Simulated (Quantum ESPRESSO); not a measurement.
## NaHO: deformation potentials from strained cells

Wanted: volume and shear deformation potentials of NaHO, with elastic constants from the same runs. The cell was relaxed beforehand at this level; its volume lies 5.7 % under that of the starting entry.

Method: DFT PBEsol, scalar-relativistic, plane waves, GBRV ultrasoft pseudopotentials, in Quantum ESPRESSO 7.5.

### Step 1. Starting point

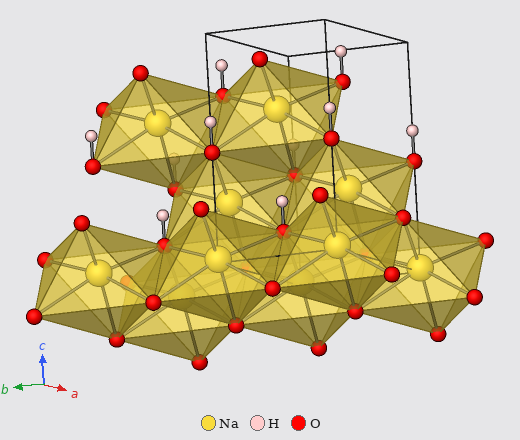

The cell as given, from a free direction (sodium yellow, hydrogen pink, oxygen red). 1×2×1 cells are drawn. This picture shows the conventional cell, with its axes. Some periodic images of atoms are drawn too.

As a file:

```cif
data_structure
_symmetry_space_group_name_H-M 'P 1'
_symmetry_Int_Tables_number 1
_cell_length_a 3.2830
_cell_length_b 3.2830
_cell_length_c 3.2830
_cell_angle_alpha 69.810
_cell_angle_beta 69.810
_cell_angle_gamma 69.810
_cell_volume 30.13
loop_
_atom_site_label
_atom_site_type_symbol
_atom_site_fract_x
_atom_site_fract_y
_atom_site_fract_z
_atom_site_occupancy
Na1 Na 0.01709 0.01709 0.01709 1
H2 H 0.61455 0.61455 0.61455 1
O3 O 0.48157 0.48157 0.48157 1
```

### Step 2. Ground state

The self-consistent density of the unstrained cell, on which its band runs build.

Input file scf.in:

```
&CONTROL
  calculation = 'scf'
  prefix      = 'x'
  outdir      = './tmp'
  pseudo_dir  = './pseudo'
  tprnfor     = .true.
  tstress     = .true.
/
&SYSTEM
  ibrav       = 0
  nat         = 3
  ntyp        = 3
  ecutwfc     = 45.0
  ecutrho     = 270.0
  occupations = 'fixed'
  nbnd        = 10
/
&ELECTRONS
  conv_thr         = 1.0d-12
  mixing_beta      = 0.7
  electron_maxstep = 100
/
ATOMIC_SPECIES
 Na     22.9898  Na.upf
 H       1.0080  H.upf
 O      15.9990  O.upf
CELL_PARAMETERS angstrom
     1.878585721    1.084601972    2.464247079
    -1.878585721    1.084601972    2.464247079
     0.000000000   -2.169203944    2.464247079
ATOMIC_POSITIONS crystal
 Na     0.017085972   0.017085972   0.017085972
 H      0.614552942   0.614552942   0.614552942
 O      0.481566086   0.481566086   0.481566086
K_POINTS automatic
 9 9 9 0 0 0
```

Run with:

```console
> OMP_NUM_THREADS=1 mpirun -n 4 pw.x -nk 4 -in scf.in > scf.out
```

Log:

```text
Program PWSCF v.7.5

     This program is part of the open-source Quantum ESPRESSO suite
     for quantum simulation of materials; please cite
         "P. Giannozzi et al., J. Phys.:Condens. Matter 21 395502 (2009);
         "P. Giannozzi et al., J. Phys.:Condens. Matter 29 465901 (2017);
         "P. Giannozzi et al., J. Chem. Phys. 152 154105 (2020);
     in publications or presentations arising from this work. More details at

     Message from routine setup:
[...]
SCF correction compared to forces is large: reduce conv_thr to get better values

     Computing stress (Cartesian axis) and pressure

          total   stress  (Ry/bohr**3)                   (kbar)     P=        0.38
   0.00000253   0.00000000   0.00000000            0.37        0.00        0.00
  -0.00000000   0.00000253  -0.00000000           -0.00        0.37       -0.00
   0.00000000   0.00000000   0.00000267            0.00        0.00        0.39

     Writing all to output data dir ./tmp/x.save/ :
     XML data file, charge density, pseudopotentials, collected wavefunctions

   JOB DONE.
[key lines of the parts left out:]
!    total energy              =    -128.67860472 Ry
convergence has been achieved in  11 iterations
```

Wall time 3.2 s (4 MPI ranks of AMD EPYC 9R45 (Zen 5), shared host); peak memory 0.09 GiB; 12 s of CPU time.

This step gave:

```
free energy                  : -1750.7616 eV
energy per atom              : -583.5872 eV
volume per atom              : 10.04 Å³
pressure                     : 0.03767 GPa
gap on the ground-state mesh : 3.357 eV
```

At this level the gap is 3.36 eV on the k-mesh of the self-consistent run, which can miss the band edges.

### Step 3. Effective masses

Central differences along 13 directions give the curvature at each extremum. Two step lengths are used, which the caption names.

Input file bands.in:

```
&CONTROL
  verbosity = 'high'
  calculation = 'bands'
  prefix      = 'x'
  outdir      = './tmp'
  pseudo_dir  = './pseudo'
/
&SYSTEM
  nbnd = 17
  ibrav       = 0
  nat         = 3
  ntyp        = 3
  ecutwfc     = 45.0
  ecutrho     = 270.0
  occupations = 'fixed'
/
&ELECTRONS
  diago_full_acc = .true.
  diago_thr_init = 1.0d-9
  conv_thr         = 1.0d-12
  mixing_beta      = 0.7
  electron_maxstep = 100
/
ATOMIC_SPECIES
 Na     22.9898  Na.upf
 H       1.0080  H.upf
 O      15.9990  O.upf
CELL_PARAMETERS angstrom
     1.878585721    1.084601972    2.464247079
    -1.878585721    1.084601972    2.464247079
     0.000000000   -2.169203944    2.464247079
ATOMIC_POSITIONS crystal
 Na     0.017085972   0.017085972   0.017085972
 H      0.614552942   0.614552942   0.614552942
 O      0.481566086   0.481566086   0.481566086
K_POINTS crystal
 106
   0.000000000  0.000000000  0.000000000 1
   0.002391890 -0.002391890  0.000000000 1
   0.001380958  0.001380958 -0.002761916 1
   0.003137577  0.003137577  0.003137577 1
   0.002667806 -0.000714837 -0.001952970 1
   0.000714837 -0.002667806  0.001952970 1
   0.003909923  0.000527280  0.002218602 1
  -0.000527280 -0.003909923 -0.002218602 1
      [... 98 more points cut here ...]
```

Run with:

```console
> OMP_NUM_THREADS=1 mpirun -n 4 pw.x -nk 4 -in bands.in > bands.out
```

Log:

```text
[banner, memory and clock lines left out]
Program PWSCF v.7.5

     Atomic positions and unit cell read from directory:
     ./tmp/x.save/

     Message from routine setup:
     using ibrav=0 with symmetry is DISCOURAGED, use correct ibrav instead

     G-vector sticks info

     bravais-lattice index     =            0
     lattice parameter (alat)  =       6.2039  a.u.
     unit-cell volume          =     203.2982 (a.u.)^3
     number of atoms/cell      =            3
     number of atomic types    =            3
     number of electrons       =        16.00
[...]
k = 0.0042-0.0000 0.0000 (  1047 PWs)   bands (ev):

   -46.9025 -18.9725 -18.9725 -18.9560 -15.1820  -1.3261   1.9086   1.9090
[...]
23.0178

          k = 0.0000 0.0042-0.0000 (  1047 PWs)   bands (ev):

[...]
23.0178

          k =-0.0000 0.0000 0.0042 (  1047 PWs)   bands (ev):

[...]
23.0185

     [... levels at further points cut ...]
          k = 0.0091-0.0091-0.0091 (  1049 PWs)   bands (ev):

   -46.9025 -18.9728 -18.9725 -18.9561 -15.1812  -1.3280   1.9042   1.9088
     5.2741  15.0329  15.0685  15.4932  19.5388  20.5727  20.6011  23.0179
    23.0325

     XML data file, pseudopotentials, collected wavefunctions
```

Wall time 2.5 s (4 MPI ranks); peak memory 0.09 GiB; 9 s of CPU time.

This step gave:

```
gap                             : 3.357 eV
least direct gap at the extrema : 3.357 eV
```

Principal masses from central differences at 0.008 and 0.03 1/Å; none where several bands meet, where no mass tensor could be fitted or where the gap at the point is too small for a parabola; 0.04 and 0.08 1/Å away from Γ, extrapolated to zero step, since the plane-wave count jumps with k. Band extrema:

```tsv
band	point	k1	k2	k3	valleys in the zone	degeneracy	E - E_VBM (eV)	direct gap there (eV)	m1 (m_e)	m2 (m_e)	m3 (m_e)	DOS mass of one valley (m_e)	conductivity mass (m_e)	non-parabolicity (1/eV)
conduction	Γ	0	0	0	1	1	3.357	3.357	0.407	0.407	0.476	0.429	0.428	-
valence	Γ	0	0	0	1	2	0	3.357	-	-	-	-	-	-
```

The refined gap is 3.357 eV, within a few meV of the value on the ground-state mesh.

### Step 4. Ground state of the strained cell: uniform, +1 %

Uniform scaling of the cell gives the volume potentials and the stiffness against it.

The cell differs from the one that the last finished run ended in (a 3.283 → 3.316 Å, b 3.283 → 3.316 Å, c 3.283 → 3.316 Å).

Input file relax.in:

```
&CONTROL
  calculation   = 'relax'
  prefix        = 'x'
  outdir        = './tmp'
  pseudo_dir    = './pseudo'
  tprnfor       = .true.
  tstress       = .true.
  forc_conv_thr = 1.5d-04
  etot_conv_thr = 1.0d-06
  nstep         = 40
/
&SYSTEM
  ibrav       = 0
  nat         = 3
  ntyp        = 3
  ecutwfc     = 45.0
  ecutrho     = 270.0
  occupations = 'fixed'
  nbnd        = 10
/
&ELECTRONS
  conv_thr         = 1.0d-10
  mixing_beta      = 0.7
  electron_maxstep = 100
/
&IONS
/
ATOMIC_SPECIES
 Na     22.9898  Na.upf
 H       1.0080  H.upf
 O      15.9990  O.upf
CELL_PARAMETERS angstrom
     1.897371578    1.095447992    2.488889550
    -1.897371578    1.095447992    2.488889550
     0.000000000   -2.190895983    2.488889550
ATOMIC_POSITIONS crystal
 Na     0.017085972   0.017085972   0.017085972
 H      0.614552942   0.614552942   0.614552942
 O      0.481566086   0.481566086   0.481566086
K_POINTS automatic
 6 6 6 0 0 0
```

Run with:

```console
> OMP_NUM_THREADS=1 mpirun -n 4 pw.x -nk 4 -in relax.in > relax.out
```

Log:

```text
[banner, memory and clock lines left out]
Program PWSCF v.7.5

     Message from routine setup:
     using ibrav=0 with symmetry is DISCOURAGED, use correct ibrav instead

     G-vector sticks info

     bravais-lattice index     =            0
     lattice parameter (alat)  =       6.2660  a.u.
     unit-cell volume          =     209.4583 (a.u.)^3
     number of atoms/cell      =            3
     number of atomic types    =            3
     number of electrons       =        16.00
[...]
bfgs converged in  14 scf cycles and  13 bfgs steps
     (criteria: energy <  1.0E-06 Ry, force <  1.5E-04 Ry/Bohr)

     End of BFGS Geometry Optimization

     Final energy             =    -128.6784633310 Ry

     File ./tmp/x.bfgs deleted, as requested
Begin final coordinates

ATOMIC_POSITIONS (crystal)
[...]
H                0.6117627933        0.6117627933        0.6117627933
O                0.4800686323        0.4800686323        0.4800686323
End final coordinates

     XML data file, charge density, pseudopotentials, collected wavefunctions
[key lines of the parts left out:]
!    total energy              =    -128.67846333 Ry
convergence has been achieved in   5 iterations
```

It took 10 s on 4 MPI ranks; peak memory 0.13 GiB; 40 s of CPU time.

Step by step:

```tsv
step	energy less that of the first step (eV)	largest force (eV/Å)
1	0.0000	0.4504
2	-0.0002	0.4555
3	-0.0021	0.0284
4	-0.0021	0.0280
5	-0.0021	0.0274
6	-0.0022	0.0266
7	-0.0022	0.0253
8	-0.0023	0.0274
9	-0.0024	0.0278
10	-0.0026	0.0258
11	-0.0027	0.0196
12	-0.0028	0.0070
13	-0.0028	0.0041
14	-0.0028	0.0001
```

The atoms that moved most (Å):

```tsv
atom	dx	dy	dz	length
Na1	0.000	0.000	0.032	0.032
H2	0.000	0.000	-0.021	0.021
O3	0.000	0.000	-0.011	0.011
```

The relaxed structure:

```
CELL_PARAMETERS angstrom
1.89737 1.09545 2.48889
-1.89737 1.09545 2.48889
0.00000 -2.19090 2.48889
ATOMIC_POSITIONS crystal
Na 0.02137 0.02137 0.02137
H 0.61176 0.61176 0.61176
O 0.48007 0.48007 0.48007
```

A gap read on the k-mesh alone can miss the band edges.

The relaxation ends 0.9 meV an atom lower, with a largest force of 6.7e-5 eV/Å.

### Step 5. Strained cell: uniform, +1 %

The levels at the band extrema in this cell.

Input file bands.in:

```
&CONTROL
  verbosity = 'high'
  calculation   = 'bands'
  prefix        = 'x'
  outdir        = './tmp'
  pseudo_dir    = './pseudo'
/
&SYSTEM
  nbnd = 15
  ibrav       = 0
  nat         = 3
  ntyp        = 3
  ecutwfc     = 45.0
  ecutrho     = 270.0
  occupations = 'fixed'
/
&ELECTRONS
  diago_full_acc = .true.
  diago_thr_init = 1.0d-9
  conv_thr         = 1.0d-10
  mixing_beta      = 0.7
  electron_maxstep = 100
/
ATOMIC_SPECIES
 Na     22.9898  Na.upf
 H       1.0080  H.upf
 O      15.9990  O.upf
CELL_PARAMETERS angstrom
     1.897371578    1.095447992    2.488889550
    -1.897371578    1.095447992    2.488889550
     0.000000000   -2.190895983    2.488889550
ATOMIC_POSITIONS crystal
 Na     0.021373574   0.021373574   0.021373574
 H      0.611762793   0.611762793   0.611762793
 O      0.480068632   0.480068632   0.480068632
K_POINTS crystal
 2
   0.000000000  0.000000000  0.000000000 1
   0.000000000  0.000000000  0.000000000 1
```

Run with:

```console
> OMP_NUM_THREADS=1 mpirun -n 4 pw.x -nk 4 -in bands.in > bands.out
```

Log:

```text
[banner, memory and clock lines left out]
Program PWSCF v.7.5

     Atomic positions and unit cell read from directory:
     ./tmp/x.save/

     Message from routine setup:
     using ibrav=0 with symmetry is DISCOURAGED, use correct ibrav instead

     Message from routine divide_et_impera:
     suboptimal parallelization: some nodes have no k-points

     G-vector sticks info

     bravais-lattice index     =            0
     lattice parameter (alat)  =       6.2660  a.u.
     unit-cell volume          =     209.4583 (a.u.)^3
     number of atoms/cell      =            3
[...]
Band Structure Calculation
     Davidson diagonalization with overlap

     Computing kpt #:     1  of     1 on this pool

     ethr =  1.00E-09,  avg # of iterations = 20.0

     End of band structure calculation

          k = 0.0000 0.0000 0.0000 (  1085 PWs)   bands (ev):

   -47.1593 -19.2278 -19.2278 -19.2202 -15.3251  -1.5447   1.6987   1.6987
     4.9551  14.7599  14.7599  15.1376  19.0861  20.0181  20.0181

          k = 0.0000 0.0000 0.0000 (  1085 PWs)   bands (ev):

   -47.1593 -19.2278 -19.2278 -19.2202 -15.3251  -1.5447   1.6987   1.6987
     4.9551  14.7599  14.7599  15.1376  19.0861  20.0181  20.0181

     XML data file, pseudopotentials, collected wavefunctions
```

The job ended after 1.4 s (4 MPI ranks; peak memory 0.13 GiB; 4.3 s of CPU time).

From the highest filled level of the list; bands 1 to 8 are filled. Levels at the listed points:

```tsv
k1	k2	k3	band 6 (eV)	band 7 (eV)	band 8 (eV)	band 9 (eV)	band 10 (eV)	band 11 (eV)
0	0	0	-3.243	0	0	3.256	13.06	13.06
0	0	0	-3.243	0	0	3.256	13.06	13.06
```

### Step 6. Ground state of the strained cell: uniform, -1 %

The opposite sign, so that central differences cancel the even orders.

The cell differs from the one that the last finished run ended in (a 3.316 → 3.250 Å, b 3.316 → 3.250 Å, c 3.316 → 3.250 Å).

relax.in, as its differences from that of step 4:

```diff
@@ -32,5 +32,5 @@
 CELL_PARAMETERS angstrom
-     1.897371578    1.095447992    2.488889550
-    -1.897371578    1.095447992    2.488889550
-     0.000000000   -2.190895983    2.488889550
+     1.859799864    1.073755952    2.439604608
+    -1.859799864    1.073755952    2.439604608
+     0.000000000   -2.147511904    2.439604608
 ATOMIC_POSITIONS crystal
```

Run with:

```console
> OMP_NUM_THREADS=1 mpirun -n 4 pw.x -nk 4 -in relax.in > relax.out
```

Log:

```text
[banner, memory and clock lines left out]
Program PWSCF v.7.5

     Message from routine setup:
     using ibrav=0 with symmetry is DISCOURAGED, use correct ibrav instead

     G-vector sticks info

     bravais-lattice index     =            0
     lattice parameter (alat)  =       6.1419  a.u.
     unit-cell volume          =     197.2600 (a.u.)^3
     number of atoms/cell      =            3
     number of atomic types    =            3
     number of electrons       =        16.00
[...]
bfgs converged in  12 scf cycles and  10 bfgs steps
     (criteria: energy <  1.0E-06 Ry, force <  1.5E-04 Ry/Bohr)

     End of BFGS Geometry Optimization

     Final energy             =    -128.6783223957 Ry

     File ./tmp/x.bfgs deleted, as requested
Begin final coordinates

ATOMIC_POSITIONS (crystal)
[...]
H                0.6169966979        0.6169966979        0.6169966979
O                0.4826948634        0.4826948634        0.4826948634
End final coordinates

     XML data file, charge density, pseudopotentials, collected wavefunctions
[key lines of the parts left out:]
!    total energy              =    -128.67832240 Ry
convergence has been achieved in   6 iterations
```

Run time: 8.2 s. Hardware: 4 MPI ranks; peak memory 0.13 GiB; 32 s of CPU time.

The steps of the relaxation:

```tsv
step	energy less that of the first step (eV)	largest force (eV/Å)
1	0.0000	0.4843
2	0.0003	0.4961
3	-0.0022	0.0336
4	-0.0022	0.0327
5	-0.0022	0.0317
6	-0.0023	0.0302
7	-0.0024	0.0280
8	-0.0025	0.0247
9	-0.0026	0.0198
10	-0.0027	0.0123
11	-0.0028	0.0010
12	-0.0028	0.0001
```

The atoms that moved most (Å):

```tsv
atom	dx	dy	dz	length
Na1	0.000	0.000	-0.026	0.026
H2	0.000	0.000	0.018	0.018
O3	0.000	0.000	0.008	0.008
```

The relaxed structure:

```xyz
3
Lattice="1.8598 1.0738 2.4396 -1.8598 1.0738 2.4396 0.0000 -2.1475 2.4396" Properties=species:S:1:pos:R:3 pbc="T T T"
Na    0.0000    0.0000    0.0989
H     0.0000    0.0000    4.5157
O     0.0000    0.0000    3.5328
```

The relaxation ends 0.9 meV an atom lower, with a largest force of 1.1e-4 eV/Å.

### Step 7. Strained cell: uniform, -1 %

bands.in, as its differences from that of step 5:

```diff
@@ -28,9 +28,9 @@
 CELL_PARAMETERS angstrom
-     1.897371578    1.095447992    2.488889550
-    -1.897371578    1.095447992    2.488889550
-     0.000000000   -2.190895983    2.488889550
+     1.859799864    1.073755952    2.439604608
+    -1.859799864    1.073755952    2.439604608
+     0.000000000   -2.147511904    2.439604608
 ATOMIC_POSITIONS crystal
- Na     0.021373574   0.021373574   0.021373574
- H      0.611762793   0.611762793   0.611762793
- O      0.480068632   0.480068632   0.480068632
+ Na     0.013513439   0.013513439   0.013513439
+ H      0.616996698   0.616996698   0.616996698
+ O      0.482694863   0.482694863   0.482694863
 K_POINTS crystal
```

Run with:

```console
> OMP_NUM_THREADS=1 mpirun -n 4 pw.x -nk 4 -in bands.in > bands.out
```

Log:

```text
[banner, memory and clock lines left out]
Program PWSCF v.7.5

     Atomic positions and unit cell read from directory:
     ./tmp/x.save/

     Message from routine setup:
     using ibrav=0 with symmetry is DISCOURAGED, use correct ibrav instead

     Message from routine divide_et_impera:
     suboptimal parallelization: some nodes have no k-points

     G-vector sticks info

     bravais-lattice index     =            0
     lattice parameter (alat)  =       6.1419  a.u.
     unit-cell volume          =     197.2600 (a.u.)^3
     number of atoms/cell      =            3
[...]
Band Structure Calculation
     Davidson diagonalization with overlap

     Computing kpt #:     1  of     1 on this pool

     ethr =  1.00E-09,  avg # of iterations = 19.0

     End of band structure calculation

          k = 0.0000 0.0000 0.0000 (  1011 PWs)   bands (ev):

   -46.6334 -18.7045 -18.7045 -18.6800 -15.0318  -1.0955   2.1292   2.1292
     5.5937  15.3874  15.3874  15.8248  19.9966  21.1629  21.1629

          k = 0.0000 0.0000 0.0000 (  1011 PWs)   bands (ev):

   -46.6334 -18.7045 -18.7045 -18.6800 -15.0318  -1.0955   2.1292   2.1292
     5.5937  15.3874  15.3874  15.8248  19.9966  21.1629  21.1629

     XML data file, pseudopotentials, collected wavefunctions
```

Wall time 1.4 s (4 MPI ranks); peak memory 0.13 GiB.

From the highest filled level of the list; bands 1 to 8 are filled. Levels at the listed points:

```tsv
k1	k2	k3	band 6 (eV)	band 7 (eV)	band 8 (eV)	band 9 (eV)	band 10 (eV)	band 11 (eV)
0	0	0	-3.225	0	0	3.465	13.26	13.26
0	0	0	-3.225	0	0	3.465	13.26	13.26
```

(Part 1 of 3 ends here.)

[Launcher and loader lines and one remark on files are left out of these logs.]

[Logs are printed without paths, hosts, clocks, repeated set-up lines and the standing remarks that a program may print on its own settings, such as how far it seeks lower states.]

[Hosts, paths, dates, database ids (printed as entryN), source tags and the programs' standing remarks are cut or masked in the printed files.]
